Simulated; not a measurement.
## Geometry relaxation, with input and output: GaP

- system: GaP (F-43m, 2 atoms in the cell)
- method: DFT LDA, scalar-relativistic, plane waves, PAW, no spin polarisation

The structure derives from an entry of the Crystallography Open Database. It belongs to a series of runs on one base structure; here: relaxed again at 4 GPa on a finer mesh. Figures and captions count atoms from 1; the log counts them from 0 in places.

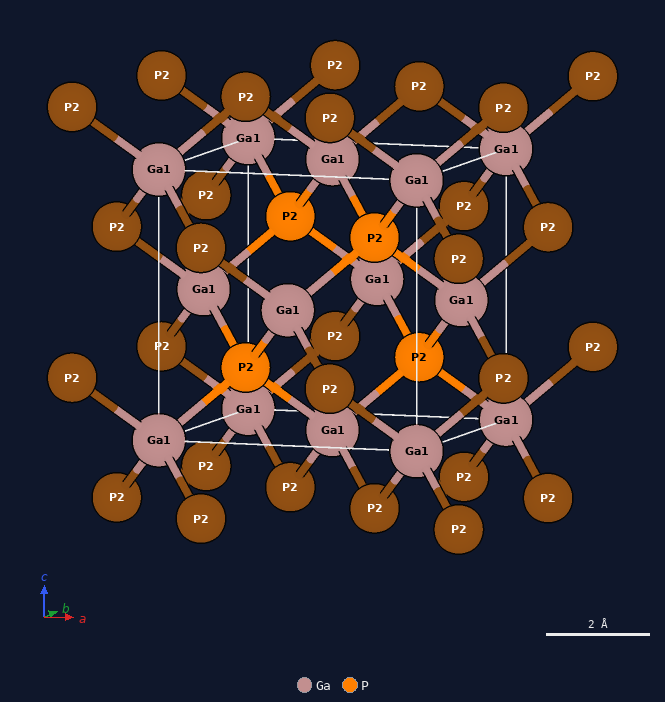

The structure as given in the input (ball-and-stick view of the cell 4 times as large as that of the calculation, set on its symmetry axes, seen slightly off an axis; neighbours outside the cell are drawn fainter; atoms are numbered from 1 in the order of the input). Near neighbours in the crystal (not all of them lie inside the picture): Ga has 4 P at 2.30 Å; P has 4 Ga at 2.30 Å.

### Results in brief

```json
{"quantity": "outcome", "value": "converged"}
{"quantity": "space group (tolerance 0.01 Å)", "value": "F-43m (216)"}
{"quantity": "electrons treated", "value": "18"}
{"quantity": "free energy", "value": "−4433.7493 eV"}
{"quantity": "Fermi energy", "value": "7.801 eV"}
{"quantity": "gap on the k-point mesh", "value": "1.33 eV"}
{"quantity": "pressure", "value": "3.99 GPa"}
{"quantity": "final volume", "value": "37.62 Å³"}
{"quantity": "largest force (length of the vector) at the end", "value": "under 0.001 eV/Å"}
{"quantity": "final cell", "value": "a = 3.761 Å, b = 3.761 Å, c = 3.761 Å, α = 60.00°, β = 60.00°, γ = 60.00°"}
{"quantity": "hardware", "value": "1 thread of Intel Xeon @ 2.50GHz (Skylake/Cascade Lake), 32 GiB of memory available, shared host"}
{"quantity": "wall time", "value": "6.2 s"}
{"quantity": "peak memory", "value": "0.38 GiB"}
```

### Input
```yaml
crystal:
  lattice:
    - [0.0, 2.659493116, 2.659493116]
    - [2.659493116, 0.0, 2.659493116]
    - [2.659493116, 2.659493116, 0.0]
  atoms:
    - { symbol: Ga, position: [0.0, 0.0, 0.0] }
    - { symbol: P, position: [0.75, 0.75, 0.75] }
basis:
  ecutwfc: 420
kpoints:
  mp_grid: { grid: [10, 10, 10] }
hamiltonian:
  xc: lda
scf:
  occupations: { method: fixed }
output:
  forces: true
  stress: true
  eigenvalues: true
relax:
  adjacent_minimum: "off"
  f_tol: 0.001
  max_steps: 60
  cell: { stress_tol: 0.02, p_target: 4.0 }
```

Run as:
```bash
dft run input.yaml --threads 1 --pin off --max-ram 3072MiB --backend cpu --events-out ev --progress --plain --runs-dir out
```

### What the program printed
```
Engine: dft, x86_64-unknown-linux-gnu
Pseudopotentials: kind: paw
Pseudopotential: Ga, paw, valence charge 13, recommended cutoff 420 eV (normal), Ga.paw
Pseudopotential: P, paw, valence charge 5, recommended cutoff 420 eV (normal), P.paw
Functional definition: SPW92
  exchange = slater_x
  correlation = pw_c
Crystal: 2 atoms, lattice volume = 37.621 Å³
Basis set: ecut = 420 eV, 725 PW (Γ)
Bands: 13, of which v1, the nominal top of the filled ones, is band 9 counted from 1 (8 counted from 0)
Symmetry: 24 space group operations
Space group: F-43m (ITA 216), of the structure as read, at distance tolerance 3.4e-5 Å
k-points: 47 of 1000 (time reversal used)
Non-local potential: Ga, projectors of the file, l = 0: 2, l = 1: 2, l = 2: 3, l = 3: 1
Non-local potential: P, projectors of the file, l = 0: 2, l = 1: 2, l = 2: 2
PAW form: soft (Blöchl's): semilocal exchange-correlation on the pseudo side does not see the compensation charge
PAW frozen core: Ga, regenerated for the run's functional, and the local potential with it (the file was generated under x = pbe(κ = 0.804, μ = 0.2195149727645171), c = pbe(β = 0.06672455060314922))
PAW frozen core: P, regenerated for the run's functional, and the local potential with it (the file was generated under x = pbe(κ = 0.804, μ = 0.2195149727645171), c = pbe(β = 0.06672455060314922))
PAW one-centre angular grid: Ga, 590 points (default); XC on 64 Gauss nodes
PAW one-centre angular grid: P, 110 points (default); XC on 64 Gauss nodes
Initial density: superposition of atomic densities (neutral atoms: chi_scale 0, normalization atom), corrected by the library's trained network
Initial wavefunctions: pseudopotential atomic-orbital guess
Functional: x = slater, c = lda
SCF iter   1: F=—  HF=-4433.754798 eV  |F-HF|=—  |Δ(HF+E_count)|=         —  Δρ=6.62e-3  dr2=1.46e-2  ethr=1.77e-3  ⟨swp⟩=5.1  Hψ=3205  notcnv=0  defer=86
preconditioner: auto → none  [insulator: Δε(μ)=1.275 eV  Ē_g=15.831 eV  n_scr=14 (ndim 8)  ℏωp=25.7 eV  f_vac=0.006  ε∞_Penn≈3.6]
SCF iter   2: F=—  HF=-4433.749624 eV  |F-HF|=—  |Δ(HF+E_count)|=   5.17e-3  Δρ=2.90e-3  dr2=1.27e-3  ethr=8.11e-5  ⟨swp⟩=2.8  Hψ=1238  notcnv=0  defer=90
SCF iter   3: F=—  HF=-4433.749360 eV  |F-HF|=—  |Δ(HF+E_count)|=   2.63e-4  Δρ=8.49e-4  dr2=2.15e-4  ethr=7.04e-6  ⟨swp⟩=2.7  Hψ=1197  notcnv=0  defer=94
SCF iter   4: F=—  HF=-4433.749274 eV  |F-HF|=—  |Δ(HF+E_count)|=   8.59e-5  Δρ=3.65e-4  dr2=2.19e-5  ethr=1.19e-6  ⟨swp⟩=2.0  Hψ=1138  notcnv=0  defer=85
SCF iter   5: F=—  HF=-4433.749267 eV  |F-HF|=—  |Δ(HF+E_count)|=   7.81e-6  Δρ=2.14e-5  dr2=1.28e-7  ethr=1.22e-7  ⟨swp⟩=2.0  Hψ=1025  notcnv=0  defer=70
SCF iter   6: F=-4433.749267 eV  HF=-4433.749267 eV  |F-HF|=3.62e-9  |Δ(HF+E_count)|=   2.56e-8  Δρ=3.93e-6  dr2=4.16e-9  ethr=5.56e-10  ⟨swp⟩=9.6  Hψ=3743  notcnv=0
SCF 1 converged in 6 iterations: F = -4433.749267 eV  dr2 = 4.16e-9
  greatest PAW one-centre occupation: 0.994 electrons in one spin orbital (limit 2), on the Ga atom at site 0 (counted from 0), in its partial waves of l = 2
relax step   1: F+E_penalty+E_count = -4433.74926656 eV  Δ(F+E_penalty+E_count) = +0.000e0 eV  max|allowed force component| = 2.683e-16 eV/Å  Δτ_max = 0.0000 Å  P = +3.988 GPa  Ω = 37.621 Å³  (6 SCF iters, dr2 threshold 1.00e-7 eV, accepted)
Initial density: handed on by an earlier stage of this run
Initial wavefunctions: pseudopotential atomic-orbital guess (no wavefunctions were taken with the density)
iter 1 solved again at ethr=1.58e-6 eV; its pass at ethr=3.10e-3 eV (dr2=2.85e-4 eV) is discarded
SCF iter   1: F=—  HF=-4433.749267 eV  |F-HF|=—  |Δ(HF+E_count)|=         —  Δρ=4.21e-6  dr2=6.00e-9  ethr=1.58e-6  ⟨swp⟩=2.9  Hψ=4810  notcnv=0  defer=90
eigensolver tolerance schedule: the retry pair's looser diagonalisation over-reported the residual by 47583.47 of it (diagonalisation noise at an unbounded share of the residual, at the tolerance the schedule requests for it); recorded, not acted on — ethr = c·dr2/N_el stays at c = 1.0e-1
preconditioner: auto → none  [insulator: Δε(μ)=1.326 eV  Ē_g=15.814 eV  n_scr=14 (ndim 8)  ℏωp=25.7 eV  f_vac=0.001  ε∞_Penn≈3.6]
SCF iter   2: F=—  HF=-4433.749267 eV  |F-HF|=—  |Δ(HF+E_count)|=   3.15e-7  Δρ=2.12e-6  dr2=1.64e-9  ethr=3.33e-11  ⟨swp⟩=3.7  Hψ=1510  notcnv=0  defer=82
SCF iter   3: F=—  HF=-4433.749267 eV  |F-HF|=—  |Δ(HF+E_count)|=  5.84e-10  Δρ=1.15e-6  dr2=2.43e-10  ethr=9.12e-12  ⟨swp⟩=2.0  Hψ=1046  notcnv=0  defer=82
SCF iter   4: F=—  HF=-4433.749267 eV  |F-HF|=—  |Δ(HF+E_count)|=  1.37e-10  Δρ=3.56e-7  dr2=6.85e-11  ethr=1.35e-12  ⟨swp⟩=2.0  Hψ=801  notcnv=0  defer=82
SCF iter   5: F=—  HF=-4433.749267 eV  |F-HF|=—  |Δ(HF+E_count)|=  2.46e-11  Δρ=1.18e-7  dr2=8.79e-12  ethr=1.00e-12  ⟨swp⟩=1.3  Hψ=638  notcnv=0  defer=81
SCF iter   6: F=-4433.749267 eV  HF=-4433.749267 eV  |F-HF|=2.73e-12  |Δ(HF+E_count)|=  1.82e-12  Δρ=1.11e-8  dr2=2.76e-14  ethr=1.00e-12  ⟨swp⟩=10.6  Hψ=3873  notcnv=0
SCF 2 converged in 6 iterations: F = -4433.749267 eV  dr2 = 2.76e-14
relax step   2: F+E_penalty+E_count = -4433.74926656 eV  Δ(F+E_penalty+E_count) = -2.520e-9 eV  max|allowed force component| = 2.128e-16 eV/Å  Δτ_max = 0.0000 Å  P = +3.988 GPa  Ω = 37.621 Å³  stress off target by 1.23e-2 GPa  SCF on the basis re-selected at this cell (its energy is not comparable with the rows above)  (6 SCF iters)
```

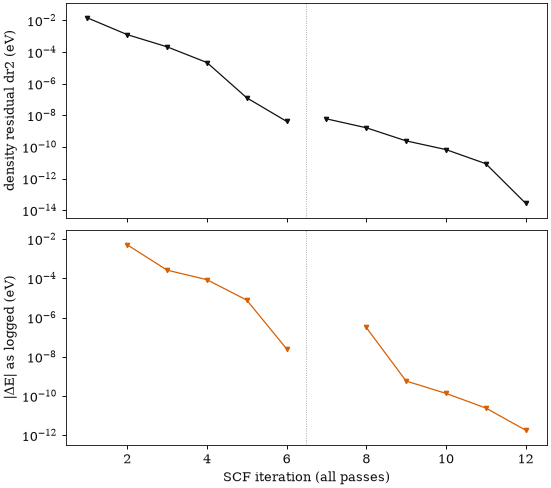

Convergence of the self-consistent field: density residual dr2 and size of the energy change against the SCF iteration. The dotted lines part the SCF passes of the relaxation: geometry steps, rejected trials and re-solves on a re-selected basis. The passes take 6 and 6 iterations.

```
basis re-selected at this cell: Δ(F+E_penalty+E_count) = -2.520e-9 eV, ΔP = +0.000 GPa vs the last step (what re-selecting the basis moved, of the pressure what is left beyond the Pulay correction that the steps carried, after the strain that the cell walked since its last selection, with what the two solves' SCF thresholds leave and, on support functions, any second-order correction that the steps lacked; it is no measure of the basis error at this ecutwfc). This SCF's stress stands 1.23e-2 GPa from its target on what of the cell is left free (relax.cell.stress_tol is 2.00e-2 GPa) and its largest allowed force component is 2.13e-16 eV/Å (relax.f_tol is 1.00e-3 eV/Å): within both
SCF converged after 6 iterations
Free energy (F): -4433.749267 eV
Harris-Foulkes:  -4433.749267 eV  (|F-HF|=2.73e-12)
Internal energy: -4433.749267 eV  (E = F + TS)
E sigma→0 (E₀):  -4433.749267 eV
Fermi energy:    7.801451 eV
--- Per-component energies (eV) ---
  E_band       = -50.641399
  E_kinetic    = 189.056147
  E_local      = -2156.342995  (includes V_loc(G=0)·N_el)
  E_nonlocal   = 462.084896
  E_hartree    = 998.576935
  E_xc         = -131.390502
  E_vxc        = -121.272265  (∫ρ·V_xc dr)
  E_paw        = -2452.478892  (= ΣΔE_a)
  E_vpaw       = -421.320913  (= ΣTr[D̂ρ^β])
  E_aug_tail   = -0.000144  (compensation charges beyond the density's cutoff)
  E_ewald      = -1345.100543
  E_core_change = 1.845831  (= ΣΔE_core)
  E_smearing   = -0.000000  (= −TS)
  E_closure    = 0.000000  (closes the sum)
  Σ components = -4433.749267   (vs F -4433.749267, Δ=0.00e0)
--- Forces (eV/Å), atoms counted from 1 ---
  atom   1  Ga    -0.00000000     0.00000000     0.00000000
  atom   2  P      0.00000000     0.00000000    -0.00000000
  max |Σ_I F_I| component: 9.25e-17 eV/Å
--- Stress (GPa, compression-positive) ---
        3.987737      -0.000000      -0.000000
        0.000000       3.987737       0.000000
       -0.000000       0.000000       3.987737
  P = ⅓ Tr σ = 3.9877 GPa (39.877 kbar)
--- Band table (eV; the first three rows and the last of 47) ---
  k-point 0: bands = ["-7.0283", "-7.0283", "-7.0283", "-6.9057", "-6.9057", "-5.2929", "7.8015", "7.8015", "7.8015", "10.0247", "11.5623", "11.5623", "11.5623"]
  k-point 1: bands = ["-7.0404", "-7.0244", "-7.0244", "-6.9059", "-6.9059", "-5.1495", "6.5777", "7.6240", "7.6240", "10.4740", "11.8256", "11.8256", "12.0064"]
  k-point 2: bands = ["-7.0692", "-7.0150", "-7.0150", "-6.9053", "-6.9053", "-4.7341", "4.6442", "7.2478", "7.2478", "10.2368", "12.3201", "12.3201", "13.5264"]
  k-point 46: bands = ["-7.1504", "-6.9768", "-6.9545", "-6.9285", "-6.8927", "-1.8287", "0.8034", "3.9058", "4.0264", "11.7710", "12.0892", "14.6465", "14.7064"]
--- Relaxed structure (1 steps of the walk, 1 accepted, 1 SCFs on fresh bases) ---
  F+E_penalty+E_count = -4433.74926656 eV   max|allowed force component| = 2.128e-16 eV/Å   (the final SCF, on the basis selected at the relaxed cell)
  cell:  # Å, volume = 37.6207 Å³
    - [0.0, 2.659493116, 2.659493116]
    - [2.659493116, 0.0, 2.659493116]
    - [2.659493116, 2.659493116, 0.0]
  atoms:
    - { symbol: Ga, position: [0.0, 0.0, 0.0] }
    - { symbol: P, position: [0.7500000000000001, 0.7500000000000001, 0.7500000000000001] }
```

### Trajectory as extended XYZ (Å, eV, eV/Å), 2 frames, from step=1 to step=2
```
2
Lattice="0.0000 2.6595 2.6595 2.6595 0.0000 2.6595 2.6595 2.6595 0.0000" Properties=species:S:1:pos:R:3:forces:R:3 step=1 energy=-4433.74927 pressure_GPa=3.99
Ga    0.0000    0.0000    0.0000    0.0000   0.0000   0.0000
P     3.9892    3.9892    3.9892    0.0000   0.0000   0.0000
2
Lattice="0.0000 2.6595 2.6595 2.6595 0.0000 2.6595 2.6595 2.6595 0.0000" Properties=species:S:1:pos:R:3:forces:R:3 step=2 energy=-4433.74927 pressure_GPa=3.99
Ga    0.0000    0.0000    0.0000    0.0000   0.0000   0.0000
P     3.9892    3.9892    3.9892    0.0000   0.0000   0.0000
```
